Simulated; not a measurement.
# Si₂P (quartet): wB97M-V, B2PLYP over vertical spin and charge gaps, def2-QZVPP

How well do these functionals follow the top wave-function level for Si₂P (quartet) over vertical spin and charge gaps?

Program: an electronic-structure code, Gaussian basis. Level of theory: def2-QZVPP, all electrons in the functionals, frozen cores in the correlation of double hybrids and RPA. These are calculated values, not measurements.

Plan: wB97M-V, B2PLYP, at charge 0, quartet; charge 0, doublet; charge 0, sextet; charge 1, triplet; charge 1, quintet.

### Step 1. What is computed

The geometry is a PBE0/def2-TZVP stationary point (not a proven minimum).

3 atoms, charge 0, spin multiplicity 4.

Atoms are counted from 1 here; the program's logs count them from 0.

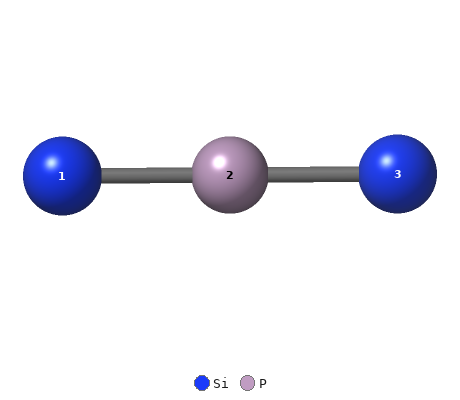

The geometry (silicon blue, phosphorus pink); atoms are numbered from 1 in the order of the file.

Coordinates:

```tsv
atom	x (Å)	y (Å)	z (Å)
Si1	0.00000	0.00000	2.15950
P2	0.00000	0.00000	0.00000
Si3	0.00000	0.00000	-2.15950
```

No dispersion term is added; wB97M-V holds VV10 nonlocal correlation.

The geometry shown and the zero of energy belong to the point charge 0, quartet. The yardstick, UCCSD(T), and other wave-function levels (R restricted, U unrestricted, valence and pair active spaces) come from earlier runs.

### Step 2. wB97M-V, charge 0, quartet

in.yaml reads:

```yaml
crystal:
  periodic: [false, false, false]
  atoms:
    - {symbol: Si, position_ang: [0.000000, 0.000000, 2.159500]}
    - {symbol: P, position_ang: [0.000000, 0.000000, 0.000000]}
    - {symbol: Si, position_ang: [0.000000, 0.000000, -2.159500]}
basis:
  gaussian: {orbitals: "def2-QZVPP.json"}
magnetization: {spin_polarized: true, initial_magnetization: 3}
hamiltonian: {xc: {name: wB97M-V}}
output: {orbitals: {seedname: orbitals}}
```

Launch:

```console
> dft run in.yaml --threads 1 --pin off --events-out ev --progress --plain --max-ram 2393MiB
```

The program printed:

```text
Functional definition: wB97M-V
  name "wB97M-V"
  cite "Mardirossian & Head-Gordon, J. Chem. Phys. 144, 214110 (2016) doi:10.1063/1.4952647"
  cite "Becke, J. Chem. Phys. 107, 8554 (1997) doi:10.1063/1.475007"
  cite "Vydrov & Van Voorhis, J. Chem. Phys. 133, 244103 (2010) doi:10.1063/1.3521275"
  # Of w^i u^j: cxij and so on, Table III.
  parameter omega = 0.3/bohr
  parameter cx = 0.15
  parameter cx01 = 1.007
  parameter cx10 = 0.259
  parameter css00 = 0.443
  parameter css04 = -1.437
  parameter css10 = -4.535
  parameter css20 = -3.390
  parameter css43 = 4.278
  parameter cos00 = 1.000
  parameter cos10 = 1.358
  parameter cos20 = 2.924
  parameter cos21 = -8.812
  parameter cos60 = -1.390
  parameter cos61 = 9.142
  parameter b = 6.0
  parameter c = 0.01
  gx(w, u) = 1 - cx + cx01*u + cx10*w
  gss(w, u) = css00 + css04*u^4 + css10*w + css20*w^2 + css43*w^4*u^3
  gos(w, u) = cos00 + cos10*w + (cos20 + cos21*u)*w^2 + (cos60 + cos61*u)*w^6
  exchange = spin_sum(e_x_unif_sr(omega)*gx(b97_w, b97_u_x)) + cx*exact_x_sr(omega) + exact_x_lr(omega)
  correlation = spin_sum(e_c_pw_mod_same_spin*gss(b97_w, b97_u_same))
      + integral(e_c_pw_mod_opposite_spin*gos(b97_w_opposite, b97_u_opposite)) + vv10(b, c)
1048 factors; their error is unknown
195 factors; integrals over basis functions are off by at most 6.6e-5 eV
mean field evaluation 1: about -25036.9520 eV, gradient 1.2e1 eV
mean field evaluation 2: about -25036.8936 eV, gradient 1.5e1 eV
mean field evaluation 4: about -25038.4039 eV, gradient 8.5e-1 eV
mean field evaluation 8: about -25038.4455 eV, gradient 3.7e-2 eV
mean field evaluation 16: about -25038.4592 eV, gradient 1.4e-4 eV
mean field evaluation 32: about -25038.8749 eV, gradient 1.9e-5 eV
mean field -25038.87494341 eV, -920.1616822112 hartree, gradient 1.4e-5 eV, S^2 3.788668; 4 other end points of the search recorded, 0 dependent functions left out
reference -25038.87498299 eV, -920.1616836659 hartree; 23, 20 occupied and 187, 190 virtual orbitals, 1048 factors
Total energy: -25038.87498299 eV, -920.1616836659 hartree
```

Wall time 57 s (1 thread of Intel Xeon 6975P-C, shared host); peak memory 0.96 GiB.

From the report: ⟨S²⟩ of the determinant 3.789 (pure quartet: 3.75).

### Step 3. wB97M-V, charge 0, doublet

in.yaml: that of step 2 with these lines changed.

```diff
@@ -8,3 +8,3 @@
   gaussian: {orbitals: "def2-QZVPP.json"}
-magnetization: {spin_polarized: true, initial_magnetization: 3}
+magnetization: {spin_polarized: true, initial_magnetization: 1}
 hamiltonian: {xc: {name: wB97M-V}}
```

Same command.

The program printed:

```text
Functional definition: wB97M-V
  name "wB97M-V"
  cite "Mardirossian & Head-Gordon, J. Chem. Phys. 144, 214110 (2016) doi:10.1063/1.4952647"
  cite "Becke, J. Chem. Phys. 107, 8554 (1997) doi:10.1063/1.475007"
  cite "Vydrov & Van Voorhis, J. Chem. Phys. 133, 244103 (2010) doi:10.1063/1.3521275"
  # Of w^i u^j: cxij and so on, Table III.
  parameter omega = 0.3/bohr
  parameter cx = 0.15
  parameter cx01 = 1.007
  parameter cx10 = 0.259
  parameter css00 = 0.443
  parameter css04 = -1.437
  parameter css10 = -4.535
  parameter css20 = -3.390
  parameter css43 = 4.278
  parameter cos00 = 1.000
  parameter cos10 = 1.358
  parameter cos20 = 2.924
  parameter cos21 = -8.812
  parameter cos60 = -1.390
  parameter cos61 = 9.142
  parameter b = 6.0
  parameter c = 0.01
  gx(w, u) = 1 - cx + cx01*u + cx10*w
  gss(w, u) = css00 + css04*u^4 + css10*w + css20*w^2 + css43*w^4*u^3
  gos(w, u) = cos00 + cos10*w + (cos20 + cos21*u)*w^2 + (cos60 + cos61*u)*w^6
  exchange = spin_sum(e_x_unif_sr(omega)*gx(b97_w, b97_u_x)) + cx*exact_x_sr(omega) + exact_x_lr(omega)
  correlation = spin_sum(e_c_pw_mod_same_spin*gss(b97_w, b97_u_same))
      + integral(e_c_pw_mod_opposite_spin*gos(b97_w_opposite, b97_u_opposite)) + vv10(b, c)
1048 factors; their error is unknown
195 factors; integrals over basis functions are off by at most 6.6e-5 eV
mean field evaluation 1: about -25039.0612 eV, gradient 1.4e1 eV
mean field evaluation 2: about -25039.0574 eV, gradient 1.6e1 eV
mean field evaluation 4: about -25040.6084 eV, gradient 6.0e-1 eV
mean field evaluation 8: about -25040.6256 eV, gradient 3.1e-2 eV
mean field evaluation 16: about -25040.6392 eV, gradient 4.0e-4 eV
mean field -25040.63923046 eV, -920.2265185646 hartree, gradient 3.4e-5 eV, S^2 0.812933; 2 other end points of the search recorded, 0 dependent functions left out
reference -25040.63927116 eV, -920.2265200601 hartree; 22, 21 occupied and 188, 189 virtual orbitals, 1048 factors
Total energy: -25040.63927116 eV, -920.2265200601 hartree
```

Run time: 20 s. Hardware: 1 thread of Intel Xeon 6975P-C, shared host; peak memory 0.74 GiB.

From the report: ⟨S²⟩ of the determinant 0.813 (pure doublet: 0.75).

From charge 0, quartet: -170.2 kJ/mol.

### Step 4. wB97M-V, charge 0, sextet

in.yaml: that of step 3 with these lines changed.

```diff
@@ -8,3 +8,3 @@
   gaussian: {orbitals: "def2-QZVPP.json"}
-magnetization: {spin_polarized: true, initial_magnetization: 1}
+magnetization: {spin_polarized: true, initial_magnetization: 5}
 hamiltonian: {xc: {name: wB97M-V}}
```

Launched as before.

The program printed:

```text
Functional definition: wB97M-V
  name "wB97M-V"
  cite "Mardirossian & Head-Gordon, J. Chem. Phys. 144, 214110 (2016) doi:10.1063/1.4952647"
  cite "Becke, J. Chem. Phys. 107, 8554 (1997) doi:10.1063/1.475007"
  cite "Vydrov & Van Voorhis, J. Chem. Phys. 133, 244103 (2010) doi:10.1063/1.3521275"
  # Of w^i u^j: cxij and so on, Table III.
  parameter omega = 0.3/bohr
  parameter cx = 0.15
  parameter cx01 = 1.007
  parameter cx10 = 0.259
  parameter css00 = 0.443
  parameter css04 = -1.437
  parameter css10 = -4.535
  parameter css20 = -3.390
  parameter css43 = 4.278
  parameter cos00 = 1.000
  parameter cos10 = 1.358
  parameter cos20 = 2.924
  parameter cos21 = -8.812
  parameter cos60 = -1.390
  parameter cos61 = 9.142
  parameter b = 6.0
  parameter c = 0.01
  gx(w, u) = 1 - cx + cx01*u + cx10*w
  gss(w, u) = css00 + css04*u^4 + css10*w + css20*w^2 + css43*w^4*u^3
  gos(w, u) = cos00 + cos10*w + (cos20 + cos21*u)*w^2 + (cos60 + cos61*u)*w^6
  exchange = spin_sum(e_x_unif_sr(omega)*gx(b97_w, b97_u_x)) + cx*exact_x_sr(omega) + exact_x_lr(omega)
  correlation = spin_sum(e_c_pw_mod_same_spin*gss(b97_w, b97_u_same))
      + integral(e_c_pw_mod_opposite_spin*gos(b97_w_opposite, b97_u_opposite)) + vv10(b, c)
1048 factors; their error is unknown
195 factors; integrals over basis functions are off by at most 6.6e-5 eV
mean field evaluation 1: about -25034.8157 eV, gradient 6.3e0 eV
mean field evaluation 2: about -25035.1390 eV, gradient 3.5e0 eV
mean field evaluation 4: about -25035.2403 eV, gradient 3.7e-1 eV
mean field evaluation 8: about -25035.2611 eV, gradient 6.9e-2 eV
mean field evaluation 16: about -25035.2612 eV, gradient 2.8e-4 eV
mean field evaluation 32: about -25035.5451 eV, gradient 2.1e-5 eV
mean field evaluation 64: about -25035.5392 eV, gradient 1.3e0 eV
mean field -25035.56418430 eV, -920.0400140580 hartree, gradient 1.2e-6 eV, S^2 8.761470; 6 other end points of the search recorded, 0 dependent functions left out
reference -25035.56422249 eV, -920.0400154615 hartree; 24, 19 occupied and 186, 191 virtual orbitals, 1048 factors
Total energy: -25035.56422249 eV, -920.0400154615 hartree
```

Run time: 96 s. Hardware: 1 thread of Intel Xeon 6975P-C, shared host; peak memory 1 GiB.

From the report: ⟨S²⟩ of the determinant 8.761 (pure sextet: 8.75).

From charge 0, quartet: +319.4 kJ/mol.

### Step 5. wB97M-V, charge 1, triplet

in.yaml: that of step 4 with these lines changed.

```diff
@@ -8,3 +8,4 @@
   gaussian: {orbitals: "def2-QZVPP.json"}
-magnetization: {spin_polarized: true, initial_magnetization: 5}
+total_charge: 1
+magnetization: {spin_polarized: true, initial_magnetization: 2}
 hamiltonian: {xc: {name: wB97M-V}}
```

The command is unchanged.

The program printed:

```text
Functional definition: wB97M-V
  name "wB97M-V"
  cite "Mardirossian & Head-Gordon, J. Chem. Phys. 144, 214110 (2016) doi:10.1063/1.4952647"
  cite "Becke, J. Chem. Phys. 107, 8554 (1997) doi:10.1063/1.475007"
  cite "Vydrov & Van Voorhis, J. Chem. Phys. 133, 244103 (2010) doi:10.1063/1.3521275"
  # Of w^i u^j: cxij and so on, Table III.
  parameter omega = 0.3/bohr
  parameter cx = 0.15
  parameter cx01 = 1.007
  parameter cx10 = 0.259
  parameter css00 = 0.443
  parameter css04 = -1.437
  parameter css10 = -4.535
  parameter css20 = -3.390
  parameter css43 = 4.278
  parameter cos00 = 1.000
  parameter cos10 = 1.358
  parameter cos20 = 2.924
  parameter cos21 = -8.812
  parameter cos60 = -1.390
  parameter cos61 = 9.142
  parameter b = 6.0
  parameter c = 0.01
  gx(w, u) = 1 - cx + cx01*u + cx10*w
  gss(w, u) = css00 + css04*u^4 + css10*w + css20*w^2 + css43*w^4*u^3
  gos(w, u) = cos00 + cos10*w + (cos20 + cos21*u)*w^2 + (cos60 + cos61*u)*w^6
  exchange = spin_sum(e_x_unif_sr(omega)*gx(b97_w, b97_u_x)) + cx*exact_x_sr(omega) + exact_x_lr(omega)
  correlation = spin_sum(e_c_pw_mod_same_spin*gss(b97_w, b97_u_same))
      + integral(e_c_pw_mod_opposite_spin*gos(b97_w_opposite, b97_u_opposite)) + vv10(b, c)
1048 factors; their error is unknown
195 factors; integrals over basis functions are off by at most 6.6e-5 eV
mean field evaluation 1: about -25026.2443 eV, gradient 2.7e1 eV
mean field evaluation 2: about -25024.3533 eV, gradient 3.3e1 eV
mean field evaluation 4: about -25031.2650 eV, gradient 7.8e-1 eV
mean field evaluation 8: about -25031.2870 eV, gradient 5.6e-2 eV
mean field evaluation 16: about -25031.3008 eV, gradient 8.4e-4 eV
mean field evaluation 32: about -25032.0393 eV, gradient 4.1e-1 eV
mean field -25032.05203964 eV, -919.9109451224 hartree, gradient 7.2e-6 eV, S^2 2.003551; 5 other end points of the search recorded, 0 dependent functions left out
reference -25032.05208584 eV, -919.9109468203 hartree; 22, 20 occupied and 188, 190 virtual orbitals, 1048 factors
Total energy: -25032.05208584 eV, -919.9109468203 hartree
```

Run time: 68 s. Hardware: 1 thread of Intel Xeon 6975P-C, shared host; peak memory 0.96 GiB.

From the report: ⟨S²⟩ of the determinant 2.004 (pure triplet: 2.00).

From charge 0, quartet: +658.3 kJ/mol.

### Step 6. wB97M-V, charge 1, quintet

in.yaml: that of step 5 with these lines changed.

```diff
@@ -9,3 +9,3 @@
 total_charge: 1
-magnetization: {spin_polarized: true, initial_magnetization: 2}
+magnetization: {spin_polarized: true, initial_magnetization: 4}
 hamiltonian: {xc: {name: wB97M-V}}
```

The command is unchanged.

The program printed:

```text
Functional definition: wB97M-V
  name "wB97M-V"
  cite "Mardirossian & Head-Gordon, J. Chem. Phys. 144, 214110 (2016) doi:10.1063/1.4952647"
  cite "Becke, J. Chem. Phys. 107, 8554 (1997) doi:10.1063/1.475007"
  cite "Vydrov & Van Voorhis, J. Chem. Phys. 133, 244103 (2010) doi:10.1063/1.3521275"
  # Of w^i u^j: cxij and so on, Table III.
  parameter omega = 0.3/bohr
  parameter cx = 0.15
  parameter cx01 = 1.007
  parameter cx10 = 0.259
  parameter css00 = 0.443
  parameter css04 = -1.437
  parameter css10 = -4.535
  parameter css20 = -3.390
  parameter css43 = 4.278
  parameter cos00 = 1.000
  parameter cos10 = 1.358
  parameter cos20 = 2.924
  parameter cos21 = -8.812
  parameter cos60 = -1.390
  parameter cos61 = 9.142
  parameter b = 6.0
  parameter c = 0.01
  gx(w, u) = 1 - cx + cx01*u + cx10*w
  gss(w, u) = css00 + css04*u^4 + css10*w + css20*w^2 + css43*w^4*u^3
  gos(w, u) = cos00 + cos10*w + (cos20 + cos21*u)*w^2 + (cos60 + cos61*u)*w^6
  exchange = spin_sum(e_x_unif_sr(omega)*gx(b97_w, b97_u_x)) + cx*exact_x_sr(omega) + exact_x_lr(omega)
  correlation = spin_sum(e_c_pw_mod_same_spin*gss(b97_w, b97_u_same))
      + integral(e_c_pw_mod_opposite_spin*gos(b97_w_opposite, b97_u_opposite)) + vv10(b, c)
1048 factors; their error is unknown
195 factors; integrals over basis functions are off by at most 6.6e-5 eV
mean field evaluation 1: about -25027.5110 eV, gradient 1.7e1 eV
mean field evaluation 2: about -25027.9136 eV, gradient 1.7e1 eV
mean field evaluation 4: about -25029.5991 eV, gradient 6.2e-1 eV
mean field evaluation 8: about -25029.6257 eV, gradient 2.3e-2 eV
mean field evaluation 16: about -25029.6257 eV, gradient 1.8e-4 eV
mean field evaluation 32: about -25029.8554 eV, gradient 3.0e-2 eV
mean field -25029.85554573 eV, -919.8302254603 hartree, gradient 4.7e-6 eV, S^2 6.009181; 3 other end points of the search recorded, 0 dependent functions left out
reference -25029.85559128 eV, -919.8302271340 hartree; 23, 19 occupied and 187, 191 virtual orbitals, 1048 factors
Total energy: -25029.85559128 eV, -919.8302271340 hartree
```

It took 66 s on 1 thread of Intel Xeon 6975P-C, shared host; peak memory 0.99 GiB.

From the report: ⟨S²⟩ of the determinant 6.009 (pure quintet: 6.00).

From charge 0, quartet: +870.2 kJ/mol.

(Continued in part 2 of 2.)
